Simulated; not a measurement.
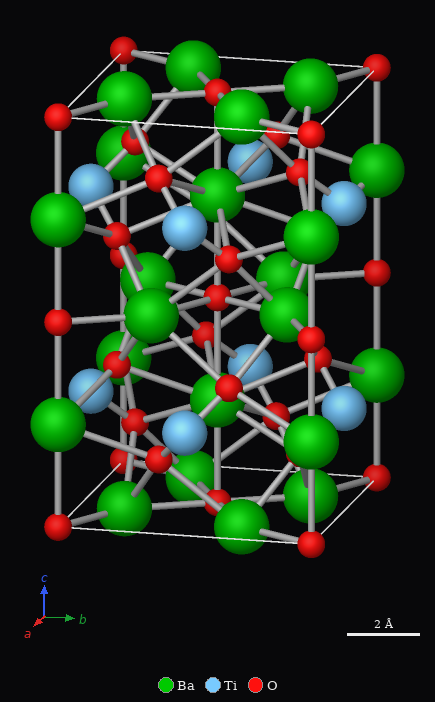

*The structure as given in the input (ball-and-stick view of the cell 2 times as large as that of the calculation, set on its symmetry axes, seen slightly off an axis). An atom can appear more than once, as a periodic image.*

**Single-point calculation, with input and output: Ba3TiO5 (part 1 of 2)**

Ba3TiO5 (18 atoms in the cell), computed with DFT PBEsol, scalar-relativistic, plane waves, PAW, spin-polarised.

The structure derives from a Materials Project entry. Figures and captions count atoms from 1; the log counts them from 0 in places.

**Input**
```yaml
crystal:
  lattice:
    - [-3.6766148076, 3.6766148076, 5.9721635603]
    - [3.6766148076, -3.6766148076, 5.9721635603]
    - [3.6766148076, 3.6766148076, -5.9721635603]
  atoms:
    - { symbol: Ba, position: [0.25, 0.25, 0.0] }
    - { symbol: Ba, position: [0.75, 0.75, 0.0] }
    - { symbol: Ba, position: [0.17869376, 0.67869376, 0.85738753] }
    - { symbol: Ba, position: [0.82130624, 0.32130624, 0.14261247] }
    - { symbol: Ba, position: [0.67869376, 0.82130624, 0.5] }
    - { symbol: Ba, position: [0.32130624, 0.17869376, 0.5] }
    - { symbol: Ti, position: [0.75, 0.25, 0.5], spin: 1.0 }
    - { symbol: Ti, position: [0.25, 0.75, 0.5], spin: 1.0 }
    - { symbol: O, position: [0.79598127, 0.29598127, 0.77754814] }
    - { symbol: O, position: [0.20401873, 0.70401873, 0.22245186] }
    - { symbol: O, position: [0.51843314, 0.01843314, 0.22245186] }
    - { symbol: O, position: [0.29598127, 0.51843314, 0.5] }
    - { symbol: O, position: [0.98156686, 0.20401873, 0.5] }
    - { symbol: O, position: [0.48156686, 0.98156686, 0.77754814] }
    - { symbol: O, position: [0.70401873, 0.48156686, 0.5] }
    - { symbol: O, position: [0.01843314, 0.79598127, 0.5] }
    - { symbol: O, position: [0.0, 0.0, 0.0] }
    - { symbol: O, position: [0.5, 0.5, 0.0] }
basis:
  ecutwfc: 420
kpoints:
  mp_grid: { grid: [4, 4, 4] }
hamiltonian:
  xc: pbesol
scf:
  occupations: { method: gaussian, width: 0.1 }
  lower_state_search: "off"
output:
  forces: true
  stress: true
  eigenvalues: true
  populations: true
magnetization:
  spin_polarized: true
```

Run on 4 threads of Oxide Virtual Turin-like (Zen 5), 32 GiB of memory available, shared host.

Run as:
```bash
dft run input.yaml --threads 4 --pin off --max-ram 10240MiB --backend cpu --events-out ev --progress --plain --runs-dir out
```

**Log**
```
Engine: dft, x86_64-unknown-linux-gnu
Pseudopotentials: kind: paw
Pseudopotential: Ba, paw, valence charge 10, recommended cutoff 420 eV (normal), Ba.paw
Pseudopotential: Ti, paw, valence charge 12, recommended cutoff 420 eV (normal), Ti.paw
Pseudopotential: O, paw, valence charge 6, recommended cutoff 420 eV (normal), O.paw
Functional definition: PBEsol
  exchange = pbesol_x
  correlation = pbesol_c
Crystal: 18 atoms, lattice volume = 322.915 Å³
Basis set: ecut = 420 eV, 6339 PW (Γ), exchange–correlation on 108×108×108 points (8 copies of the dense FFT grid, shifted against one another)
Bands: 91, of which v1, the nominal top of the filled ones, is band 72 counted from 1 (71 counted from 0)
Symmetry: 16 space group operations
Space group: I4/mcm (ITA 140), of the structure as read, at distance tolerance 6.9e-5 Å
Magnetic group: BNS 140.541 (UNI 1201), of the structure as read, at distance tolerance 6.9e-5 Å
k-points: 13 of 64
Non-local potential: Ba, projectors of the file, l = 0: 3, l = 1: 2, l = 2: 2, l = 3: 2
Non-local potential: Ti, projectors of the file, l = 0: 3, l = 1: 2, l = 2: 3, l = 3: 1
Non-local potential: O, projectors of the file, l = 0: 2, l = 1: 2, l = 2: 1
PAW form: soft (Blöchl's): semilocal exchange-correlation on the pseudo side does not see the compensation charge
PAW frozen core: Ba, regenerated for the run's functional, and the local potential with it (the file was generated under x = pbe(κ = 0.804, μ = 0.2195149727645171), c = pbe(β = 0.06672455060314922))
PAW frozen core: Ti, regenerated for the run's functional, and the local potential with it (the file was generated under x = pbe(κ = 0.804, μ = 0.2195149727645171), c = pbe(β = 0.06672455060314922))
PAW frozen core: O, regenerated for the run's functional, and the local potential with it (the file was generated under x = pbe(κ = 0.804, μ = 0.2195149727645171), c = pbe(β = 0.06672455060314922))
PAW one-centre angular grid: Ba, 194 points (default); XC on 64 Gauss nodes
PAW one-centre angular grid: Ti, 590 points (default); XC on 64 Gauss nodes
PAW one-centre angular grid: O, 110 points (default); XC on 64 Gauss nodes
Initial density: superposition of atomic densities (chi_scale 0.1, normalization cell, long waves kept (reshape's long-wave potential 0.04 eV rms))
Starting moments: Σ|m| = 2 μB on 2 of 18 sites
Initial wavefunctions: pseudopotential atomic-orbital guess
Functional: x = pbesol(κ = 0.804, μ = 0.12345679012345678), c = pbesol(β = 0.046)
SCF iter   1: F=—  HF=-45764.337536 eV  |F-HF|=—  |Δ(HF+E_count)|=         —  Δρ=4.48e-2 (↑4.48e-2 ↓4.15e-2)  dr2=2.06e1  dr2_m=1.09e0  M=0.000 μB ∫|m|=0.582 μB  β_m=0.30  ethr=3.10e-3  ⟨swp⟩=9.6  Hψ=13151  notcnv=0
preconditioner: auto → Resta (q_TF=auto, 2.385 Å⁻¹)  ε∞=4.5  [insulator: Δε(μ)=2.340 eV  Ē_g=11.861 eV  σ=0.100 eV  W_gap=1.00  n_scr=60 (ndim 8)  ℏωp=22.3 eV  f_vac=0.000  D(μ)=0.00/eV (n_scr^D=0)  ε∞_Penn≈4.5]
spin=Collinear: Resta preconditioning applied to the charge; magnetization (m = ρ↑ − ρ↓) channel mixes plain (no charge-response kernel on spin).
SCF iter   2: F=—  HF=-45760.906335 eV  |F-HF|=—  |Δ(HF+E_count)|=    3.43e0  Δρ=2.36e-2 (↑2.36e-2 ↓1.79e-2)  dr2=5.22e0  dr2_m=6.09e-1  M=0.000 μB ∫|m|=0.415 μB  β_m=0.30  ethr=3.10e-3  ⟨swp⟩=3.1  Hψ=4490  notcnv=0  defer=315
SCF iter   3: F=—  HF=-45760.177893 eV  |F-HF|=—  |Δ(HF+E_count)|=   7.28e-1  Δρ=1.36e-2 (↑1.33e-2 ↓1.36e-2)  dr2=1.79e0  dr2_m=3.19e-1  M=0.000 μB ∫|m|=0.352 μB  β_m=0.30  ethr=3.10e-3  ⟨swp⟩=3.9  Hψ=5006  notcnv=0  defer=336
SCF iter   4: F=—  HF=-45759.896382 eV  |F-HF|=—  |Δ(HF+E_count)|=   2.82e-1  Δρ=1.03e-2 (↑6.86e-3 ↓1.03e-2)  dr2=3.44e-1  dr2_m=1.70e-1  M=0.000 μB ∫|m|=0.289 μB  β_m=0.30  ethr=1.25e-3  ⟨swp⟩=4.3  Hψ=4177  notcnv=0  defer=340
SCF iter   5: F=—  HF=-45759.869170 eV  |F-HF|=—  |Δ(HF+E_count)|=   2.72e-2  Δρ=6.20e-3 (↑6.20e-3 ↓5.71e-3)  dr2=2.95e-2  dr2_m=9.57e-2  M=0.000 μB ∫|m|=0.224 μB  β_m=0.30  ethr=2.39e-4  ⟨swp⟩=2.7  Hψ=4225  notcnv=0  defer=345
SCF iter   6: F=—  HF=-45759.888509 eV  |F-HF|=—  |Δ(HF+E_count)|=   1.93e-2  Δρ=4.33e-3 (↑4.33e-3 ↓4.32e-3)  dr2=9.80e-3  dr2_m=5.24e-2  M=0.000 μB ∫|m|=0.179 μB  β_m=0.30  ethr=2.05e-5  ⟨swp⟩=2.5  Hψ=4143  notcnv=0  defer=344
SCF iter   7: F=—  HF=-45759.900183 eV  |F-HF|=—  |Δ(HF+E_count)|=   1.17e-2  Δρ=3.28e-3 (↑3.28e-3 ↓3.03e-3)  dr2=1.32e-3  dr2_m=2.92e-2  M=0.000 μB ∫|m|=0.142 μB  β_m=0.30  ethr=6.81e-6  ⟨swp⟩=2.9  Hψ=3971  notcnv=0  defer=344
Mixer restart at iter 7: flushing history
spin-set hold released at iteration 7 (site moments contracting): the magnetisation degrees of freedom join the quasi-Newton model from the next iteration; the mixer history was flushed
SCF iter   8: F=—  HF=-45759.904729 eV  |F-HF|=—  |Δ(HF+E_count)|=   4.55e-3  Δρ=2.41e-3 (↑2.41e-3 ↓2.31e-3)  dr2=6.83e-4  dr2_m=1.63e-2  M=0.000 μB ∫|m|=0.114 μB  β_m=0.65  ethr=9.20e-7  ⟨swp⟩=2.1  Hψ=3380  notcnv=0  defer=344
SCF iter   9: F=—  HF=-45759.911050 eV  |F-HF|=—  |Δ(HF+E_count)|=   6.32e-3  Δρ=3.18e-4 (↑3.18e-4 ↓2.28e-4)  dr2=5.10e-4  dr2_m=1.19e-4  M=0.000 μB ∫|m|=0.022 μB  β_m=0.62  ethr=4.74e-7  ⟨swp⟩=3.0  Hψ=4085  notcnv=0  defer=344
SCF iter  10: F=—  HF=-45759.911025 eV  |F-HF|=—  |Δ(HF+E_count)|=   2.51e-5  Δρ=1.89e-4 (↑1.14e-4 ↓1.89e-4)  dr2=8.19e-5  dr2_m=5.35e-5  M=0.000 μB ∫|m|=0.014 μB  β_m=0.73  ethr=3.54e-7  ⟨swp⟩=2.0  Hψ=3330  notcnv=0  defer=344
SCF iter  11: F=—  HF=-45759.910764 eV  |F-HF|=—  |Δ(HF+E_count)|=   2.61e-4  Δρ=1.10e-4 (↑1.10e-4 ↓2.08e-5)  dr2=3.29e-5  dr2_m=9.52e-6  M=0.000 μB ∫|m|=0.006 μB  β_m=0.73  ethr=5.69e-8  ⟨swp⟩=2.0  Hψ=4136  notcnv=0  defer=344
SCF iter  12: F=—  HF=-45759.910767 eV  |F-HF|=—  |Δ(HF+E_count)|=   3.04e-6  Δρ=4.26e-5 (↑2.69e-5 ↓4.26e-5)  dr2=1.38e-5  dr2_m=6.94e-7  M=0.000 μB ∫|m|=0.002 μB  β_m=0.58  ethr=2.28e-8  ⟨swp⟩=2.0  Hψ=3614  notcnv=0  defer=344
SCF iter  13: F=—  HF=-45759.910765 eV  |F-HF|=—  |Δ(HF+E_count)|=   1.91e-6  Δρ=6.96e-6 (↑5.15e-6 ↓6.96e-6)  dr2=3.33e-7  dr2_m=5.91e-8  M=0.000 μB ∫|m|=0.001 μB  β_m=0.54  ethr=9.57e-9  ⟨swp⟩=2.0  Hψ=3410  notcnv=0  defer=344
iter 14 did not close the SCF: its close was put off for a magnetic moment that had not settled (scf_convergence_deferred on its scf_iter line)
SCF iter  14: F=-45759.910765 eV  HF=-45759.910765 eV  |F-HF|=6.58e-9  |Δ(HF+E_count)|=   3.92e-8  Δρ=2.26e-6 (↑2.13e-6 ↓2.26e-6)  dr2=4.37e-8  dr2_m=9.42e-9  M=0.000 μB ∫|m|=0.000 μB  β_m=0.77  ethr=6.94e-11  ⟨swp⟩=15.4  Hψ=14778  notcnv=0
iter 15 did not close the SCF: its close was put off for a magnetic moment that had not settled (scf_convergence_deferred on its scf_iter line)
SCF iter  15: F=-45759.910765 eV  HF=-45759.910765 eV  |F-HF|=4.00e-10  |Δ(HF+E_count)|=   2.13e-8  Δρ=4.47e-7 (↑4.47e-7 ↓2.85e-7)  dr2=1.66e-9  dr2_m=1.64e-10  M=0.000 μB ∫|m|=0.000 μB  β_m=0.89  ethr=3.04e-11  ⟨swp⟩=2.0  Hψ=6626  notcnv=0
SCF iter  16: F=-45759.910765 eV  HF=-45759.910765 eV  |F-HF|=4.37e-11  |Δ(HF+E_count)|=  2.11e-10  Δρ=1.30e-7 (↑9.09e-8 ↓1.30e-7)  dr2=1.25e-10  dr2_m=1.54e-11  M=0.000 μB ∫|m|=0.000 μB  ethr=1.16e-12  ⟨swp⟩=1.0  Hψ=6314  notcnv=0
WARN: the starting moments were not kept: the SCF closed with an absolute magnetisation of 8.3e-6 μB, where they sum to 2 μB in size (2 sites). That is at most 0.1 of that sum. Measured as dr2_m measures the in/out step, that magnetisation stands 5.0e-12 eV from none, at or under the dr2_threshold of 1.0e-7 eV: it is no larger than a step whose dr2_m would equal this threshold. The system may hold no moment; this SCF shows only that its start led to no more than that. To try another start: raise the starting moments (crystal.atoms[].spin, magnetization.per_species, magnetization.initial_magnetization, or on a non-collinear deck that types none of these the spinor_matrix: blocks that start its atoms; where the total moment is fixed, keep their sum and leave initial_magnetization as it is; typed ones take the place of any that the run laid by itself, positive ones on a crystal's lanthanoids without a Hubbard term where scf.initial_density.shell_occupations: [] is typed) or, if the notice of its spin-set hold's release reads "site moments contracting" or "site moments show no strong build", lengthen the hold (scf.mixing.spin_hold: { on: { confirm: 4 } }). Each may lead to a state that holds a moment. A second SCF, from the converged charge density, with the starting moments and any scf.initial_density.shell_occupations laid on it anew, would have followed, and was not run: the deck does not ask for one (magnetization.retry_lost_moments is false, the default). To let it run, set magnetization.retry_lost_moments: true and run the deck again, where that key's refused combinations let it; where memory then withholds it, that run's warning says so.
SCF 1 converged in 16 iterations: F = -45759.910765 eV  dr2 = 1.25e-10
  greatest PAW one-centre occupation: 0.999 electrons in one spin orbital (limit 2), on the Ti atom at site 7 (counted from 0), in its partial waves of l = 0
```

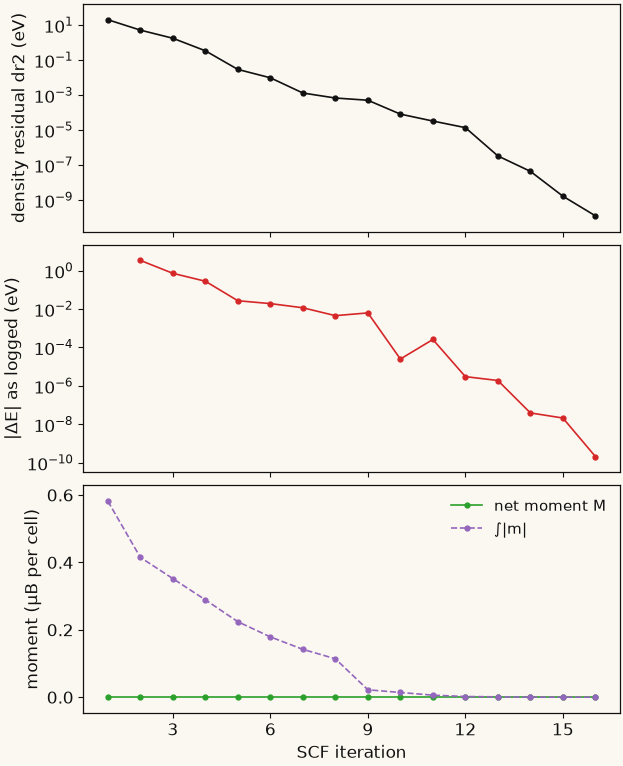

*Convergence of the self-consistent field: density residual dr2, size of the energy change and magnetic moment against the SCF iteration.*

The residual falls at every step. The net moment stays at 0.0 μB per cell, and ∫|m| falls to zero.

```
SCF converged after 16 iterations
Magnetization: 0.0000 μB (72.0000 up, 72.0000 down)
Absolute magnetization: 0.0000 μB (∫|ρ↑−ρ↓|, with the PAW one-centre terms)
Spin contamination: 0.0000 ħ² per cell (⟨S²⟩ above its minimum at these occupations)
Per-site moments (μB) at R_I (Å): [(-3.07343138083583e-8, 1.231758734311875), (-3.0734314018439983e-8, 1.231758734311875), (-8.94524253118474e-9, 1.1013744483707364), (-8.945242361432326e-9, 1.1013744483707364), (-8.945242577642388e-9, 1.1013744483707364), (-8.945242469123152e-9, 1.1013744483707366), (-1.7102248470818748e-7, 0.7505935847364731), (-1.7102248471813279e-7, 0.7505935847364732), (4.920730301768541e-7, 0.7505935847364732), (4.920730301838801e-7, 0.7505935847364732), (4.920730301575496e-7, 0.7505935847364733), (4.92073030214943e-7, 0.7505935847364732), (4.920730301572333e-7, 0.7505935847364731), (4.920730301362227e-7, 0.7505935847364734), (4.920730302153733e-7, 0.7505935847364734), (4.920730300942186e-7, 0.7505935847364734), (-5.706204727218842e-8, 1.1151695089636005), (-5.70620470918132e-8, 1.1151695089636007)]
Free energy (F): -45759.910765 eV
Harris-Foulkes:  -45759.910765 eV  (|F-HF|=4.37e-11)
Internal energy: -45759.910765 eV  (E = F + TS)
E sigma→0 (E₀):  -45759.910765 eV
Fermi energy:    10.041505 eV
--- Per-component energies (eV) ---
  E_band       = -537.846236
  E_kinetic    = 3304.907944
  E_local      = -7629.629358  (includes V_loc(G=0)·N_el)
  E_nonlocal   = 842.694944
  E_hartree    = 2929.981424
  E_xc         = -1932.669365
  E_vxc        = -2003.920863  (∫ρ·V_xc dr)
  E_paw        = -34405.129869  (= ΣΔE_a)
  E_vpaw       = -911.885933  (= ΣTr[D̂ρ^β])
  E_aug_tail   = 0.023947  (compensation charges beyond the density's cutoff)
  E_ewald      = -8871.630679
  E_core_change = 1.540247  (= ΣΔE_core)
  E_smearing   = -0.000000  (= −TS)
  E_closure    = -0.000000  (closes the sum)
  Σ components = -45759.910765   (vs F -45759.910765, Δ=0.00e0)
```

The PBEsol single point behind this (18 atoms in its input) took 23 s of wall time on 4 threads of virtual AMD Turin (Zen 5). The machine was shared, and the program was a development build.
